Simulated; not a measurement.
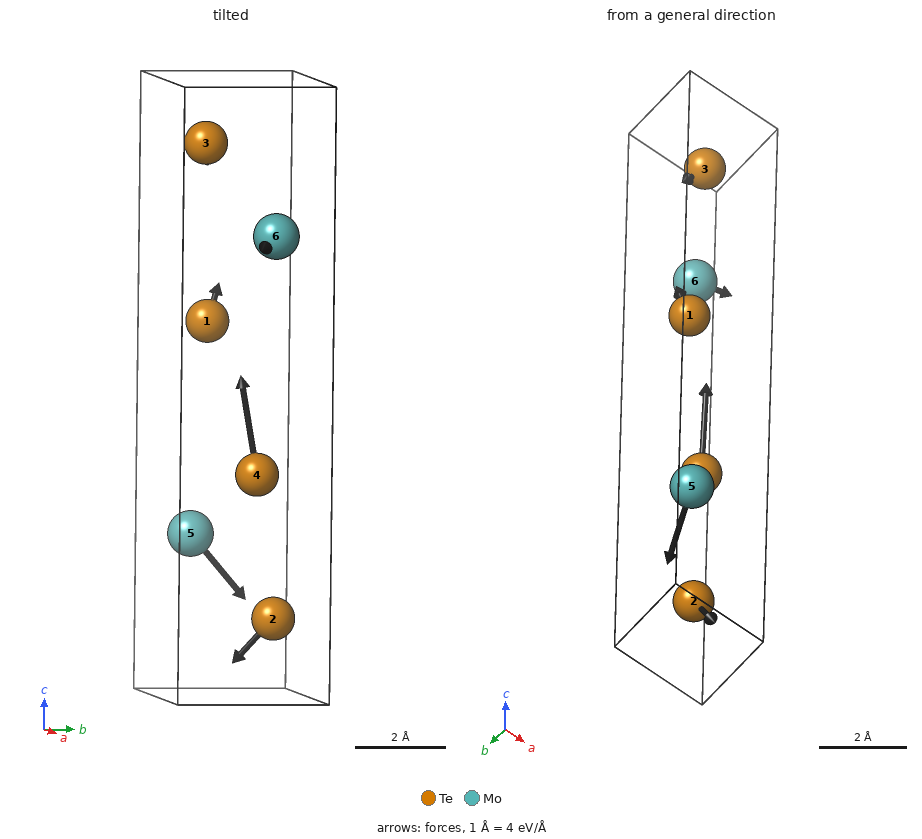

Crystal structure, spheres-only style, seen slightly off an axis and from a general direction. One cell (the run's own, in a reduced setting) is framed, with atoms on its boundary repeated. The arrows are the computed forces on the atoms.

System: Te₂Mo. Calculation details: DFT PBE, scalar-relativistic, plane waves, PAW; plane-wave cutoff 420 eV, k-points about 0.23 Å⁻¹ apart, Gaussian smearing of 0.05 eV, no spin polarisation.

Question: Judging by the arrows, is the geometry relaxed?

Answer: No. The atoms still feel forces of up to about 7.2 eV/Å, far above a usual threshold of 0.01 to 0.03 eV/Å.

Question: On which atom is the force largest?

Answer: Te4, about 7.2 eV/Å.

The structure was taken from a structure as deposited in the Crystallography Open Database. The cell was then strained or its atoms displaced on purpose. The program was used for an electronic-structure calculation on it.

Time and hardware: the PBE single point behind this (6 atoms in its input) needed 93 s of wall time on 2 threads of Arm Neoverse N1, with a peak memory of 0.97 GiB. The host was shared with other jobs. The program was a development build.
